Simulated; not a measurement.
## SiC (P6_3mc): the gap up the ladder of methods

What gap does each level of theory give for SiC (P6_3mc), and in what time?

Calculated with an electronic-structure code; density functionals, hybrids and G0W0, plane waves, PAW.

**The experiments to reproduce.**

- Gap 3.285 eV: band gap at low temperature, quoted from earlier experiments; bulk crystal (quoted in “Excitation properties of the divacancy in 4H-SiC”, 2018, arxiv:1804.01167).

- Gap 3.26 eV: band gap at cryogenic temperature; bulk crystal (literature value) (quoted in “Silicon carbide diodes for neutron detection”, 2020, arxiv:2009.14696).

- Gap 3.2 eV: experimental band gap quoted from earlier work; bulk crystal (quoted in “Local vibrational modes of Si vacancy spin qubits in SiC”, 2020, arxiv:2002.00067).

Report form: the programs' logs are mostly left out.

In doubt: masses and optical values from hybrid runs of this build are listed as unsure (step 8), which bears on the screening that GW takes from such a start.

**1. The starting structure**

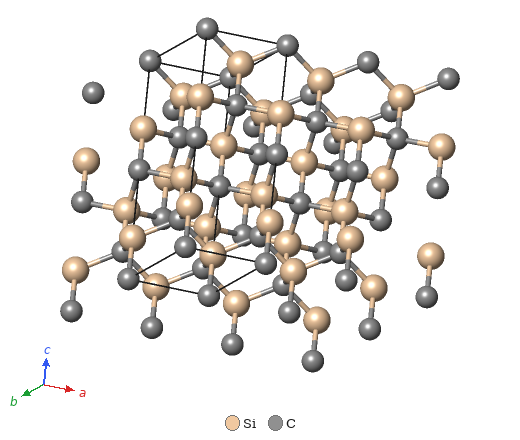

Start, viewed from a free direction; silicon light orange, carbon grey. 3×2×1 cells are drawn. Bonds to atoms that aren't drawn are left out. Some periodic images of atoms are drawn too.

The cell and positions are those that the Materials Project relaxed with its own functionals (PBE, PBE+U or r2SCAN), kept fixed. The default PAW set here is soft_2. Its files were made with PBE.

**2. LDA on the 12×12×2 mesh**

This step: DFT, LDA, plane waves, PAW.

File input.yaml:

```yaml
crystal:
  lattice:
    - [3.0756941497, 0.0, 0.0]
    - [-1.5378470748, 2.6636292679, 0.0]
    - [0.0, 0.0, 10.07064648]
  atoms:
    - { symbol: Si, position: [0.66666667, 0.33333333, 0.93784198] }
    - { symbol: Si, position: [0.33333333, 0.66666667, 0.43784198] }
    - { symbol: Si, position: [0.0, 0.0, 0.68789438] }
    - { symbol: Si, position: [0.0, 0.0, 0.18789438] }
    - { symbol: C, position: [0.66666667, 0.33333333, 0.74980259] }
    - { symbol: C, position: [0.33333333, 0.66666667, 0.24980259] }
    - { symbol: C, position: [0.0, 0.0, 0.50046005] }
    - { symbol: C, position: [0.0, 0.0, 0.00046005] }
kpoints:
  mp_grid: { grid: [12, 12, 2] }
  band_path:
    path:
      - [0.0, 0.0, 0.0]
      - [0.5, 0.0, 0.0]
      - [0.33333333, 0.33333333, 0.0]
      - [0.0, 0.0, 0.5]
      - [0.5, 0.0, 0.5]
      - [0.33333333, 0.33333333, 0.5]
    npoints: 1
hamiltonian:
  xc: lda
scf:
  occupations: { method: fixed }
  n_extra_bands: 6
output:
  eigenvalues: true
```

Command:

```sh
dft run input.yaml --threads 3 --pin off --max-ram 92160MiB --backend cuda --events-out ev --progress --plain --runs-dir out --devices 1 --max-vram 13GiB
```

It took 5.7 s on 1 × NVIDIA H100 80GB HBM3 (shared by 6 runs) with 3 threads of AMD EPYC 7R13 (Zen 3), shared host; peak memory 0.87 GiB.

This step gave:

- gap: 2.178 eV
- valence top at: Γ
- conduction bottom at: M
- least direct gap: 3.303 eV

Over mesh and listed points the gap is 2.178 eV, from k = Γ to k = (0.500, 0.000, 0.000). The least direct gap found is 3.303 eV, at k = (0.500, 0.000, 0.000).

**3. PBE on the 12×12×2 mesh**

Levels along a band path and on the mesh show where this functional puts the band edges.

This step: DFT, PBE, plane waves, PAW.

Changes to input.yaml since step 2:

```diff
@@ -18,13 +18,10 @@
     path:
-      - [0.0, 0.0, 0.0]
-      - [0.5, 0.0, 0.0]
-      - [0.33333333, 0.33333333, 0.0]
-      - [0.0, 0.0, 0.5]
-      - [0.5, 0.0, 0.5]
-      - [0.33333333, 0.33333333, 0.5]
-    npoints: 1
+      - [[0.0, 0.0, 0.0], [0.5, 0.0, 0.0], [0.33333333, 0.33333333, 0.0], [0.0, 0.0, 0.0], [0.0, 0.0, 0.5], [0.5, 0.0, 0.5], [0.33333333, 0.33333333, 0.5], [0.0, 0.0, 0.5]]
+      - [[0.5, 0.0, 0.5], [0.5, 0.0, 0.0]]
+      - [[0.33333333, 0.33333333, 0.5], [0.33333333, 0.33333333, 0.0]]
+    npoints: 10
 hamiltonian:
-  xc: lda
+  xc: pbe
 scf:
-  occupations: { method: fixed }
+  occupations: { method: fermi_dirac, width: 0.02 }
   n_extra_bands: 6
@@ -32 +29,5 @@
   eigenvalues: true
+  write_density: true
+  write_potential: true
+  elf: true
+  volumetric_format: npy
```

Elapsed: 8.6 s, on 1 × NVIDIA H100 80GB HBM3 (shared by 6 runs) with 3 threads; peak memory 0.91 GiB; 7.4 s of CPU time.

Numbers from this step:

- filled bands: 16
- gap: 2.227 eV
- valence top at: Γ
- conduction bottom at: M
- least direct gap: 3.350 eV

Over mesh and path the gap is 2.227 eV, from k = Γ to k = (0.500, 0.000, 0.000). The least direct gap found is 3.350 eV, at k = (0.500, 0.000, 0.000). PBE against LDA: 2.227 − 2.178 = +0.049 eV, with the same mesh, files and cutoff, and both edges at the same k points.

**4. HSE06 on the 6×6×2 mesh**

HSE06 mixes in a quarter of exact exchange at short range.

This step: DFT, HSE06, plane waves, PAW.

File input.yaml:

```yaml
crystal:
  lattice:
    - [3.0756941497, 0.0, 0.0]
    - [-1.5378470748, 2.6636292679, 0.0]
    - [0.0, 0.0, 10.07064648]
  atoms:
    - { symbol: Si, position: [0.66666667, 0.33333333, 0.93784198] }
    - { symbol: Si, position: [0.33333333, 0.66666667, 0.43784198] }
    - { symbol: Si, position: [0.0, 0.0, 0.68789438] }
    - { symbol: Si, position: [0.0, 0.0, 0.18789438] }
    - { symbol: C, position: [0.66666667, 0.33333333, 0.74980259] }
    - { symbol: C, position: [0.33333333, 0.66666667, 0.24980259] }
    - { symbol: C, position: [0.0, 0.0, 0.50046005] }
    - { symbol: C, position: [0.0, 0.0, 0.00046005] }
kpoints:
  mp_grid: { grid: [6, 6, 2] }
  band_path:
    path:
      - [0.0, 0.0, 0.0]
      - [0.5, 0.0, 0.0]
      - [0.33333333, 0.33333333, 0.0]
      - [0.0, 0.0, 0.5]
      - [0.5, 0.0, 0.5]
      - [0.33333333, 0.33333333, 0.5]
    npoints: 1
hamiltonian:
  xc: hse06
scf:
  occupations: { method: fixed }
  n_extra_bands: 6
output:
  eigenvalues: true
```

Wall time 18 s (1 × NVIDIA H100 80GB HBM3 (shared by 6 runs) with 3 threads); peak memory 1.2 GiB; 25 s of CPU time.

This step gave:

```yaml
gap: 3.141 eV
valence_top_at: Γ
conduction_bottom_at: M
least_direct_gap: 4.377 eV
exact_exchange_fraction: 0.25
```

Over mesh and listed points the gap is 3.141 eV, from k = Γ to k = (0.500, 0.000, 0.000). The least direct gap found is 4.377 eV, at k = (0.500, 0.000, 0.000). HSE06 against PBE: 3.141 − 2.227 = +0.914 eV. The runs also differ in mesh (12×12×2 and 6×6×2), so how much of this comes from the functional alone is not known.

**5. PBE0 on the 6×6×2 mesh**

PBE0 mixes in a quarter of exact exchange at all distances.

This step: DFT, PBE0, plane waves, PAW.

Changes to input.yaml since step 4:

```diff
@@ -26,3 +26,3 @@
 hamiltonian:
-  xc: hse06
+  xc: pbe0
 scf:
```

The job ended after 17 s (1 × NVIDIA H100 80GB HBM3 (shared by 6 runs) with 3 threads; peak memory 1.2 GiB; 18 s of CPU time).

Numbers from this step:

* gap: 3.869 eV
* valence top at: Γ
* conduction bottom at: M
* least direct gap: 5.108 eV
* exact-exchange fraction: 0.25

Over mesh and listed points the gap is 3.869 eV, from k = Γ to k = (0.500, 0.000, 0.000). The least direct gap found is 5.108 eV, at k = (0.500, 0.000, 0.000). PBE0 against HSE06: 3.869 − 3.141 = +0.728 eV, with the same mesh, files and cutoff, and both edges at the same k points.

**6. DDH-PBE0 on the 6×6×2 mesh**

The input asks for a share of exact exchange of one over the crystal's ε∞, which the program works out first.

This step: DFT, dielectric-dependent PBE0 (fraction 1/eps_inf of PBE), plane waves, PAW.

Changes to input.yaml since step 5:

```diff
@@ -14,2 +14,3 @@
     - { symbol: C, position: [0.0, 0.0, 0.00046005] }
+  host: atoms
 kpoints:
@@ -26,3 +27,6 @@
 hamiltonian:
-  xc: pbe0
+  xc:
+    exchange: pbe
+    correlation: pbe
+    exx: { coeff: inverse_dielectric }
 scf:
@@ -32 +36,5 @@
   eigenvalues: true
+  write_density: true
+  write_potential: true
+  elf: true
+  volumetric_format: npy
```

The job ended after 45 s (1 × NVIDIA H100 80GB HBM3 (shared by 6 runs) with 3 threads; peak memory 1.8 GiB).

This step gave:

```
gap                     : 3.144 eV
valence top at          : Γ
conduction bottom at    : M
least direct gap        : 4.333 eV
exact-exchange fraction : 0.1413
```

Over mesh and listed points the gap is 3.144 eV, from k = Γ to k = (0.500, 0.000, 0.000). The least direct gap found is 4.333 eV, at k = (0.500, 0.000, 0.000). DDH-PBE0 against PBE0: 3.144 − 3.869 = −0.725 eV, with the same mesh, files and cutoff, and both edges at the same k points.

**7. G0W0@PBE, 6×6×2 mesh, 529 empty bands, screening to 200 eV**

G0W0 replaces the xc potential by a self-energy built once from the orbitals of the start. Levels are corrected in the window of bands that the input names, at points of the mesh.

This step: G0W0 on PBE, plane waves, PAW.

File input.yaml:

```yaml
crystal:
  lattice:
    - [3.0756941497, 0.0, 0.0]
    - [-1.5378470748, 2.6636292679, 0.0]
    - [0.0, 0.0, 10.07064648]
  atoms:
    - { symbol: Si, position: [0.66666667, 0.33333333, 0.93784198] }
    - { symbol: Si, position: [0.33333333, 0.66666667, 0.43784198] }
    - { symbol: Si, position: [0.0, 0.0, 0.68789438] }
    - { symbol: Si, position: [0.0, 0.0, 0.18789438] }
    - { symbol: C, position: [0.66666667, 0.33333333, 0.74980259] }
    - { symbol: C, position: [0.33333333, 0.66666667, 0.24980259] }
    - { symbol: C, position: [0.0, 0.0, 0.50046005] }
    - { symbol: C, position: [0.0, 0.0, 0.00046005] }
kpoints:
  mp_grid: { grid: [6, 6, 2] }
hamiltonian:
  xc: pbe
scf:
  occupations: { method: fixed }
gw:
  n_empty_bands: 529
  ecut_chi: 200.0
  qp_bands: [v2, c2]
  qp_kpoints: band_edges
  screening: { model: contour_deformation }
```

Wall time 61 s (1 × NVIDIA H100 80GB HBM3 (shared by 6 runs) with 3 threads); peak memory 1.9 GiB; 1.8 min of CPU time.

This step gave:

```yaml
bands_summed: 545
rpa_eps_infinity_on_this_mesh_eigenvalues: 6.934, 7.013, 7.013
plane_waves_in_the_screening_matrix: 527
g0w0_gap_over_the_corrected_points: 3.136 eV
k_of_the_valence_top: 0, 0, 0
k_of_the_conduction_bottom: 0, -0.5, 0
starting_gap_on_the_mesh: 2.224 eV
z_at_the_valence_top: 0.7883
z_at_the_conduction_bottom: 0.8147
least_direct_g0w0_gap_over_the_corrected_points: 4.340 eV
```

Over 10 of 14 irreducible mesh points the G0W0 gap is 3.136 eV, from k = Γ to k = (0.000, -0.500, 0.000). The PBE gap of this run on the mesh is 2.224 eV. The two states that bound the G0W0 gap lie that far apart at the start, so the correction of the gap is 3.136 − 2.224 = +0.912 eV.

**8. G0W0@HSE06, 6×6×2 mesh, 246 empty bands, screening to 120 eV**

This step: G0W0 on HSE06, plane waves, PAW.

Changes to input.yaml since step 7:

```diff
@@ -17,3 +17,3 @@
 hamiltonian:
-  xc: pbe
+  xc: hse06
 scf:
@@ -21,4 +21,4 @@
 gw:
-  n_empty_bands: 529
-  ecut_chi: 200.0
+  n_empty_bands: 246
+  ecut_chi: 120
   qp_bands: [v2, c2]
```

Elapsed: 51 s, on 1 × NVIDIA H100 80GB HBM3 (shared by 6 runs) with 3 threads; peak memory 1.6 GiB.

This step gave:

| Item | Value |
| --- | --- |
| bands summed | 262 |
| RPA ε∞ on this mesh (eigenvalues) | 5.720, 5.749, 5.749 |
| plane waves in the screening matrix | 251 |
| G0W0 gap over the corrected points | 3.399 eV |
| k of the valence top | 0, 0, 0 |
| k of the conduction bottom | 0, -0.5, 0 |
| starting gap on the mesh | 3.141 eV |
| Z at the valence top | 0.8127 |
| Z at the conduction bottom | 0.8351 |
| least direct G0W0 gap over the corrected points | 4.659 eV |

Over 10 of 14 irreducible mesh points the G0W0 gap is 3.399 eV, from k = Γ to k = (0.000, -0.500, 0.000). The HSE06 gap of this run on the mesh is 3.141 eV. The two states that bound the G0W0 gap lie that far apart at the start, so the correction of the gap is 3.399 − 3.141 = +0.258 eV. G0W0@HSE06 against G0W0@PBE with 262 bands (a further run, in the table below): 3.399 − 3.009 = +0.390 eV, with the same mesh, files and cutoffs, and both edges at the same k points.

**9. G0W0@LDA, 6×6×2 mesh, 246 empty bands, screening to 120 eV**

This step: G0W0 on LDA, plane waves, PAW.

Changes to input.yaml since step 8:

```diff
@@ -17,3 +17,3 @@
 hamiltonian:
-  xc: hse06
+  xc: lda
 scf:
```

Wall time 19 s (1 × NVIDIA H100 80GB HBM3 (shared by 6 runs) with 3 threads); peak memory 1.3 GiB.

Numbers from this step:

| Property | Result |
| --- | --- |
| bands summed | 262 |
| RPA ε∞ on this mesh (eigenvalues) | 7.054, 7.153, 7.153 |
| plane waves in the screening matrix | 251 |
| G0W0 gap over the corrected points | 3.006 eV |
| k of the valence top | 0, 0, 0 |
| k of the conduction bottom | 0, -0.5, 0 |
| starting gap on the mesh | 2.174 eV |
| Z at the valence top | 0.7887 |
| Z at the conduction bottom | 0.8141 |
| least direct G0W0 gap over the corrected points | 4.230 eV |

Over 10 of 14 irreducible mesh points the G0W0 gap is 3.006 eV, from k = Γ to k = (0.000, -0.500, 0.000). The LDA gap of this run on the mesh is 2.174 eV. The two states that bound the G0W0 gap lie that far apart at the start, so the correction of the gap is 3.006 − 2.174 = +0.832 eV. G0W0@LDA against G0W0@HSE06 with 262 bands: 3.006 − 3.399 = −0.393 eV, with the same mesh, files and cutoffs, and both edges at the same k points. The program's warnings for this run: eigensolver not converged.

**10. The ladder**

Each gap is the least one over the points named; times are wall times on shared hosts, not benchmarks. A G0W0 time includes the run's own self-consistent start. Runs with listed points see these and the mesh alone, so an edge that moves elsewhere is missed. Rows marked * are further runs, not shown as steps, whose inputs differ from the G0W0 step on the same start in the columns given; solver thresholds can differ too. Symmetry makes (0.500, 0.000, 0.000) and (0.000, -0.500, 0.000) one point.

```tsv
level	mesh	files, cutoff	bands summed, screening	points	gap (eV)	valence top	conduction bottom	least direct gap (eV)	time
LDA	12×12×2	soft_2 PAW, 420 eV	-	mesh and listed points	2.178	Γ	(0.500, 0.000, 0.000)	3.303	5.7 s
PBE	12×12×2	soft_2 PAW, 420 eV	-	mesh and path	2.227	Γ	(0.500, 0.000, 0.000)	3.350	8.6 s
HSE06	6×6×2	soft_2 PAW, 420 eV	-	mesh and listed points	3.141	Γ	(0.500, 0.000, 0.000)	4.377	18 s
PBE0	6×6×2	soft_2 PAW, 420 eV	-	mesh and listed points	3.869	Γ	(0.500, 0.000, 0.000)	5.108	17 s
DDH-PBE0	6×6×2	soft_2 PAW, 420 eV	-	mesh and listed points	3.144	Γ	(0.500, 0.000, 0.000)	4.333	45 s
G0W0@PBE*	6×6×2	soft_2 PAW, 420 eV	103, 60 eV	10 of 14 irreducible mesh points	2.756	Γ	(0.000, -0.500, 0.000)	4.026	12 s
G0W0@PBE*	6×6×2	soft_2 PAW, 420 eV	262, 120 eV	10 of 14 irreducible mesh points	3.009	Γ	(0.000, -0.500, 0.000)	4.234	31 s
G0W0@PBE	6×6×2	soft_2 PAW, 420 eV	545, 200 eV	10 of 14 irreducible mesh points	3.136	Γ	(0.000, -0.500, 0.000)	4.340	61 s
G0W0@HSE06	6×6×2	soft_2 PAW, 420 eV	262, 120 eV	10 of 14 irreducible mesh points	3.399	Γ	(0.000, -0.500, 0.000)	4.659	51 s
G0W0@LDA	6×6×2	soft_2 PAW, 420 eV	262, 120 eV	10 of 14 irreducible mesh points	3.006	Γ	(0.000, -0.500, 0.000)	4.230	19 s
```

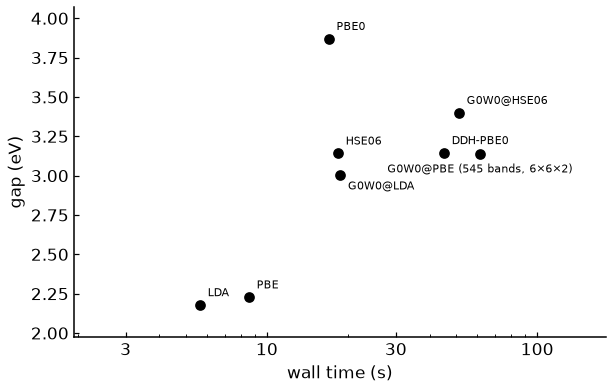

Gap against wall time for the runs shown as steps.

Computed less measured, in eV, for the reports listed at the start; nothing is added to the computed values:

```tsv
row	computed (eV)	3.285 eV (quoted 2018)	3.26 eV (quoted 2020)	3.2 eV (quoted 2020)
LDA, gap	2.178	−1.107	−1.082	−1.022
PBE, gap	2.227	−1.058	−1.033	−0.973
HSE06, gap	3.141	−0.144	−0.119	−0.059
PBE0, gap	3.869	+0.584	+0.609	+0.669
DDH-PBE0, gap	3.144	−0.141	−0.116	−0.056
G0W0@PBE (545 bands, 6×6×2), gap	3.136	−0.149	−0.124	−0.064
G0W0@HSE06, gap	3.399	+0.114	+0.139	+0.199
G0W0@LDA, gap	3.006	−0.279	−0.254	−0.194
G0W0@PBE (545 bands, 6×6×2), least direct gap	4.340	+1.055	+1.080	+1.140
G0W0@HSE06, least direct gap	4.659	+1.374	+1.399	+1.459
G0W0@LDA, least direct gap	4.230	+0.945	+0.970	+1.030
```

**11. Summary of results**

```
LDA, over mesh and listed points                                   : 2.178 eV
PBE, over mesh and path                                            : 2.227 eV
HSE06, over mesh and listed points                                 : 3.141 eV
PBE0, over mesh and listed points                                  : 3.869 eV
DDH-PBE0, over mesh and listed points                              : 3.144 eV
G0W0@PBE (545 bands, 6×6×2), over 10 of 14 irreducible mesh points : 3.136 eV
G0W0@HSE06, over 10 of 14 irreducible mesh points                  : 3.399 eV
G0W0@LDA, over 10 of 14 irreducible mesh points                    : 3.006 eV
known limits                                                       : finite bands, screening cutoff and k mesh; no spin-orbit coupling in G0W0
```

The rows run from 2.178 eV (LDA) to 3.869 eV (PBE0). They differ in mesh, bands and screening cutoff of G0W0 and the points over which the gap was sought as well as in level, so only pairs that share these are like for like. PBE against LDA: 2.227 − 2.178 = +0.049 eV, with the same mesh, files and cutoff, and both edges at the same k points. PBE0 against HSE06: 3.869 − 3.141 = +0.728 eV, with the same mesh, files and cutoff, and both edges at the same k points. DDH-PBE0 against PBE0: 3.144 − 3.869 = −0.725 eV, with the same mesh, files and cutoff, and both edges at the same k points. G0W0@HSE06 against G0W0@PBE with 262 bands: 3.399 − 3.009 = +0.390 eV, with the same mesh, files and cutoffs, and both edges at the same k points. G0W0@LDA against G0W0@HSE06 with 262 bands: 3.006 − 3.399 = −0.393 eV, with the same mesh, files and cutoffs, and both edges at the same k points. The dielectric-dependent hybrid took 0.141 of exact exchange, against 0.25 in PBE0. G0W0@PBE (545 bands, 6×6×2) moves the gap of its own start on the mesh by 3.136 − 2.224 = +0.912 eV, between the same two levels. Both edges that PBE shows over mesh and path lie at k points where levels were corrected. Levels at other points were not corrected, so a lower G0W0 gap elsewhere in the zone is not ruled out. G0W0@HSE06 moves the gap of its own start on the mesh by 3.399 − 3.141 = +0.258 eV, between the same two levels. Both edges that HSE06 shows over mesh and listed points lie at k points where levels were corrected. Levels at other points were not corrected, so a lower G0W0 gap elsewhere in the zone is not ruled out. G0W0@LDA moves the gap of its own start on the mesh by 3.006 − 2.174 = +0.832 eV, between the same two levels. Both edges that LDA shows over mesh and listed points lie at k points where levels were corrected. Levels at other points were not corrected, so a lower G0W0 gap elsewhere in the zone is not ruled out. Against experiment, G0W0@PBE (545 bands, 6×6×2) at 3.136 eV lies −0.149 eV from 3.285 eV (quoted 2018), −0.124 eV from 3.26 eV (quoted 2020) and −0.064 eV from 3.2 eV (quoted 2020). The differences hold parts that these runs do not separate: finite bands, cutoffs and mesh, points of the zone that were not corrected, the start of G0W0, spin-orbit coupling missing from it, static nuclei, no electron-hole attraction, a cell that is not a measured one, and what each experiment reads as the gap. How much each gives is not known from the steps shown. For G0W0@PBE: from 103 bands and 60 eV to 545 bands and 200 eV the gap moves by 3.136 − 2.756 = +0.380 eV (rung by rung 2.756, 3.009, 3.136 eV); bands and screening cutoff rise together, so their parts are not told apart. A line in one over the bands through the two highest rungs gives 3.136 + (3.136 − 3.009) × 262 / (545 − 262) = 3.254 eV, and through the pair below 3.009 + (3.009 − 2.756) × 103 / (262 − 103) = 3.173 eV. The two differ by 0.081 eV, not under the 0.030 eV asked, so the law does not hold well over these rungs and the limit is not known. The other G0W0 rows are shown at one basis each (262 bands), so their distance from the limit is not known here. For G0W0@LDA: the program's warnings for this run: eigensolver not converged. The G0W0 runs are scalar-relativistic. No pair of G0W0 runs that differ in the mesh alone is shown (6×6×2 is a supercell whose nearest images lie 18 Å apart), so the error from the mesh is not known here. G0W0@PBE runs of this series with other atomic data on the same mesh, not shown as steps, give 3.017 eV (hard PAW, 820 eV, 262 bands, screening to 120 eV; the table's row with the same empty bands and screening cutoff has 3.009 eV); where bands and cutoffs differ too, the part of the files is not isolated.

[Paths, hosts, dates, memory and timing lines, banners, echoed tables and standing remarks are left out of the program output.]

[Logs are printed without paths, hosts, clocks, repeated set-up lines and the standing remarks that a program may print on its own settings, such as how far it seeks lower states.]

[Runs of the session that timed out or met a known fault of the program may be left out.]

[Cells called generated may have been cut or substituted from an entry of the Crystallography Open Database or the Materials Project.]

[Hosts, paths, dates, database ids (printed as entryN), source tags and the programs' standing remarks are cut or masked in the printed files.]

[Where an RPA ε∞ is given, it is that of the G0W0 mesh and is not shown converged in it. Names of k-points follow the symmetry that the program found, which can be lower than the space group named. Band edges on a path are those of the sampled points; other points can move an edge, and change direct to indirect where valleys lie close.]

[Hybrid gaps are those of their k-mesh and are not shown converged in it.]
